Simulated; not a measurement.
**InP: second-harmonic generation and kin**

How strongly does InP double the frequency of light? The cell comes from an older database entry, whose edges can differ from later determinations, mostly by under a per cent.

Program: an electronic-structure code. Level of theory: DFT, PBE, plane-wave PAW, default files, scalar-relativistic, independent-particle optical response without local fields. Results are calculated unless marked as measured.

The database entry behind the starting cell differs from later determinations by our own check (0.1 to 0.3 % short, probably kX units), so it need not match the best structure at ambient conditions.

## (1) Set-up

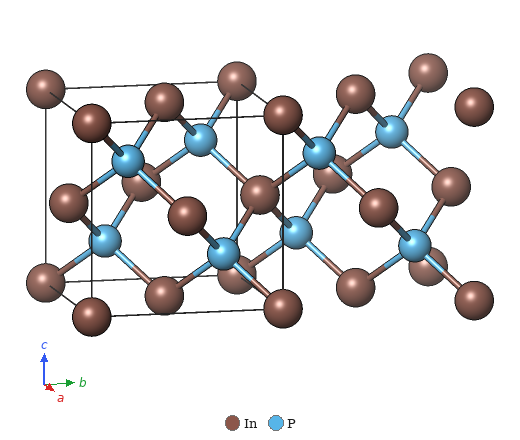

Start, viewed slightly off an axis; indium brown, phosphorus blue. 1×2×1 cells are drawn. This picture shows the conventional cell, with its axes. Bonds to atoms that aren't drawn are left out. Some periodic images of atoms are drawn too.

## (2) Ground state and bands

First the ground state: is it a metal or has it a gap?

This step: DFT, PBE, plane-wave PAW, default files, scalar-relativistic, ground state.

Contents of input.yaml:

```yaml
crystal:
  lattice:
    - [0.0, 2.9305, 2.9305]
    - [2.9305, 0.0, 2.9305]
    - [2.9305, 2.9305, 0.0]
  atoms:
    - { symbol: In, position: [0.0, 0.0, 0.0] }
    - { symbol: P, position: [0.75, 0.75, 0.75] }
kpoints:
  mp_grid: { grid: [7, 7, 7] }
  band_path:
    path:
      - [[0.0, 0.0, 0.0], [0.5, 0.0, 0.5], [0.5, 0.25, 0.75], [0.375, 0.375, 0.75], [0.0, 0.0, 0.0], [0.5, 0.5, 0.5], [0.625, 0.25, 0.625], [0.5, 0.25, 0.75], [0.5, 0.5, 0.5], [0.375, 0.375, 0.75]]
      - [[0.625, 0.25, 0.625], [0.5, 0.0, 0.5]]
    npoints: 6
scf:
  occupations: { method: fermi_dirac, width: 0.05 }
  n_extra_bands: 6
hamiltonian:
  xc: pbe
  pseudopotentials: { kind: paw }
output:
  forces: true
  stress: true
  populations: true
  write_bands: true
  write_density: true
  write_potential: true
  elf: true
  volumetric_format: npy
```

Launch:

```console
> dft run input.yaml --threads 4 --pin off --max-ram 8192MiB --backend cpu --events-out ev --progress --plain --runs-dir out
```

Numbers of over 12 decimals in the logs are rounded to 6 here.

Log:

```text
[...]
Crystal: 2 atoms, lattice volume = 50.333 Å³
Basis set: ecut = 420 eV, 941 PW (Γ), exchange–correlation on 60×60×60 points (8 copies of the dense FFT grid, shifted against one another)
Bands: 15, of which v1, the nominal top of the filled ones, is band 9 counted from 1 (8 counted from 0)
[...]
Space group: F-43m (ITA 216), of the structure as read, at distance tolerance 3.7e-5 Å
k-points: 20 of 343 (time reversal used)
[...]
preconditioner: auto → none  [insulator: Δε(μ)=0.702 eV  Ē_g=16.274 eV  σ=0.050 eV  W_gap=1.00  n_scr=14 (ndim 8)  ℏωp=22.2 eV  f_vac=0.021  D(μ)=0.00/eV (n_scr^D=0)  ε∞_Penn≈2.9]
[...]
SCF 1 converged in 7 iterations: F = -6353.978114 eV  dr2 = 4.42e-10
[...]
SCF converged after 7 iterations
Free energy (F): -6353.978114 eV
[...]
Fermi energy:    7.384359 eV
[...]
```

The job ended after 1.2 s (4 threads of Intel Xeon Platinum 8259CL at 2.50GHz (Skylake/Cascade Lake), shared host; peak memory 0.37 GiB; 3.9 s of CPU time).

This step gave:

```
free energy                  : -6353.9781 eV
Fermi energy                 : 7.384 eV
gap by band count            : 0.7148 eV
electrons                    : 18
symmetry operations          : 24
pressure                     : 3.333 GPa
volume                       : 50.33 Å³
gap on the path              : 0.7148 eV
least direct gap on the path : 0.7148 eV
```

There is a gap, 0.71 eV on the path. The cell is left with a pressure of 3.3 GPa, as it stands unrelaxed at this level.

## (3) Spectrum

With the density converged, the vertical transitions are summed over the zone.

This step: DFT, PBE, plane-wave PAW, default files, scalar-relativistic, independent-particle optical response without local fields.

input.yaml, the sections that differ from step 2:

```yaml
kpoints:
  mp_grid: { grid: [7, 7, 7] }
scf:
  occupations: { method: fixed }
output:
  optics:
    e_range: [0, 22]
    de: 0.05
    sigma: 0.15
    nscf_kmesh: { grid: [10, 10, 10] }
    bands: { spectra_wanted_up_to: 22 }
# crystal, hamiltonian: as in step 2
```

Log:

```text
[...]
Crystal: 2 atoms, lattice volume = 50.333 Å³
Basis set: ecut = 420 eV, 941 PW (Γ)
Bands: 13, of which v1, the nominal top of the filled ones, is band 9 counted from 1 (8 counted from 0)
Symmetry: 24 space group operations
[...]
k-points: 20 of 343 (time reversal used)
[...]
SCF iter   1: F=—  HF=-6353.980297 eV  |F-HF|=—  |Δ(HF+E_count)|=         —  Δρ=1.89e-3  dr2=3.77e-3  ethr=1.77e-3  ⟨swp⟩=5.1  Hψ=1380  notcnv=0  defer=35
[...]
SCF iter   8: F=-6353.978111 eV  HF=-6353.978111 eV  |F-HF|=7.28e-12  |Δ(HF+E_count)|=  3.77e-10  Δρ=1.70e-7  dr2=9.81e-12  ethr=1.00e-12  ⟨swp⟩=6.2  Hψ=1563  notcnv=0
SCF 1 converged in 8 iterations: F = -6353.978111 eV  dr2 = 9.81e-12
[...]
NSCF: frozen V_eff on 47 k-points
[...]
output.optics: what the bands over the 35 summed would add to eps1, eps2 and the energy-loss function is held between a lower and an upper bound (7 Lanczos steps). eps1, eps2 and their loss function (loss_summed_bands) are given on every row as the summed bands alone make them. Along an axis, on a row where the two bounds hold the loss function to about 1 % of the greater of itself and 0.5 % of |1/eps|, its cell (loss_completed) is given, with the completed eps1 and eps2 that it is formed of (a cell that is left empty reads nan in the table and null in the record). The two bounds hold it so along every axis on all 441 rows up to 22.000 eV. [rest of the remark cut]
SCF converged after 8 iterations
Free energy (F): -6353.978111 eV
[...]
Internal energy: -6353.978111 eV  (E = F + TS)
E sigma→0 (E₀):  -6353.978111 eV
Fermi energy:    6.998129 eV
[...]
--- Band table (eV; the first three rows and the last of 20) ---
  k-point 0: bands = [... 5 lower, -4.5189, 6.9981, 6.9981, 6.9981, 7.7129, 11.0863, 11.0863, 11.0863]
  k-point 1: bands = [... 5 lower, -4.2869, 5.1858, 6.7632, 6.7632, 8.7348, 11.3313, 11.4321, 11.4321]
  k-point 2: bands = [... 5 lower, -3.6567, 3.0537, 6.3400, 6.3400, 8.7392, 11.8418, 11.8418, 12.7336]
  k-point 19: bands = [... 5 lower, -2.1352, 1.4362, 3.7492, 4.6444, 10.4256, 11.6957, 12.8855, 13.7816]
```

The job ended after 7.3 s (4 threads; peak memory 0.61 GiB).

Read-outs, printed or worked out from the files:

| Item | Value |
| --- | --- |
| electronic dielectric constant ε∞, mean over x, y and z (by symmetry where fewer were run) | 11.40 |
| absorption onset, first axis (α over 10⁴ cm⁻¹, or the direct gap if that lies higher) | 0.8289 eV |
| main peak of Im epsilon, first axis | 4.289 eV |
| centre of weight of the strongest loss peak in the window | 14.12 eV |
| photocurrent from vertical transitions in a film 500 nm thick on a perfect mirror (two passes), AM1.5G, no front reflection, all carriers collected | 54.02 mA/cm² |
| least direct gap on the mesh | 0.7148 eV |
| bands summed | 35 |
| spectra valid up to | 30.43 eV |
| program's estimate of the k-sum error in Im epsilon | 0.18 % |
| electrons in the f-sum | 12.80 |

The Im ε, any direction has structure finer than the step of the table below, so its rows give means over 1 eV, whole bins alone (the curve runs from 0 to 22 eV). Peaks (eV: height): 2.6: 12.1, 4.3: 29.3.

The Im ε, any direction by photon energy; means over each step:

```
photon energy (eV)  Im ε, any direction
                 1                 1.13
                 2                 4.24
                 3                 10.2
                 4                 17.7
                 5                 11.9
                 6                 8.43
                 7                 3.86
                 8                 2.47
                 9                 1.54
                10                 1.11
                11                0.651
                12                0.478
                13                0.387
                14                0.226
                15                0.180
                16                0.230
                17                0.307
                18                0.261
                19                0.381
                20                0.298
                21                0.211
```

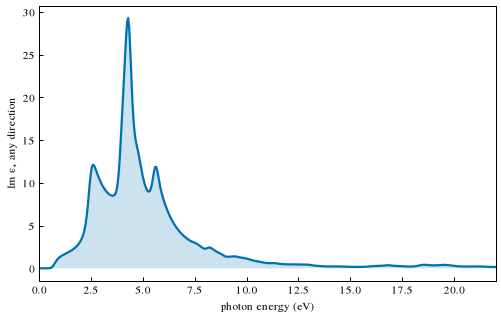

Im ε, any direction against photon energy.

## (4) Second-order susceptibility

The static χ(2) follows from first-order wave functions by the 2n+1 theorem, local fields included.

This step: DFT, PBE, plane-wave PAW, default files, scalar-relativistic, static second-order response by perturbation theory.

input.yaml, the sections that differ from step 3:

```yaml
dielectric:
  raman: true
# crystal, kpoints, scf, hamiltonian: as in step 3
# output: removed
```

Log:

```text
[...]
Crystal: 2 atoms, lattice volume = 50.333 Å³
Basis set: ecut = 420 eV, 941 PW (Γ), exchange–correlation on 60×60×60 points (8 copies of the dense FFT grid, shifted against one another)
Bands: 13, of which v1, the nominal top of the filled ones, is band 9 counted from 1 (8 counted from 0)
[...]
k-points: 64 of 343 (irreducible under 4 space group operations, time reversal used)
[...]
SCF 1 converged in 8 iterations: F = -6353.978113 eV  dr2 = 5.43e-12
[...]
DFPT response loops at Γ: preconditioner auto → none (the input reference at scf.mixing.eps_inf says where Resta's filter doesn't serve); β = 0.50; Broyden in place of MSR1
[...]
Bands: 10, of which v1, the nominal top of the filled ones, is band 9 counted from 1 (8 counted from 0)
k-points: 110
[...]
SCF 1 converged in 6 iterations: F = -6353.980969 eV  dr2 = 7.51e-13
[...]
SCF converged after 8 iterations
Free energy (F): -6353.978113 eV
[...]
Fermi energy:    6.998130 eV
[...]
ε∞ (high-frequency dielectric tensor):
[...]
solved inside a basis spanned on kpoints, on 10×10×10 k-points transformed towards the longest dipole: ε∞ is read to err by 3.7e-2, Z* by 1.4e-2 e (field_mesh: kpoints solves on kpoints); Z* is corrected for what the basis lacks
[...]
```

The job ended after 62 s (4 threads; peak memory 0.94 GiB; 3.8 min of CPU time).

Read-outs, printed or worked out from the files:

```
largest chi(2) component at low energy : 214.3 pm/V
```

Static second-order susceptibility; symmetry ties some of these components together. Chi2, by row:

```
component  χ(2) (pm/V)  d (pm/V)
      xyz       -214.3    -107.1
```

## (5) Results

| Property | Result |
| --- | --- |
| gap on the path | 0.715 eV |
| least direct gap on the path | 0.715 eV |
| electronic dielectric constant ε∞, mean over x, y and z (by symmetry where fewer were run) (independent particles) | 11.4 |
| absorption onset, first axis (α over 10⁴ cm⁻¹, or the direct gap if that lies higher) | 0.829 eV |
| main peak of Im epsilon, first axis | 4.29 eV |
| centre of weight of the strongest loss peak in the window, first axis | 14.1 eV |
| photocurrent from vertical transitions in a film 500 nm thick on a perfect mirror (two passes), AM1.5G, no front reflection, all carriers collected | 54.0 mA/cm² |
| largest chi(2) component at low energy (second-order susceptibility) | 214 pm/V |

The largest component at low energy is 214 pm/V. In the base spectrum excitons and phonon-assisted transitions are missing, and so are local fields; PBE gaps are as a rule too small, which pulls the onset down and ε∞ up. In the base run ε includes the program's bounded estimate of what the bands above those summed add. Spin-orbit coupling is left out although heavy atoms are present.

[Logs are printed without paths, hosts, clocks, repeated set-up lines and the standing remarks that a program may print on its own settings, such as how far it seeks lower states.]

[Hosts, paths, dates, database ids (printed as entryN), source tags and the programs' standing remarks are cut or masked in the printed files.]
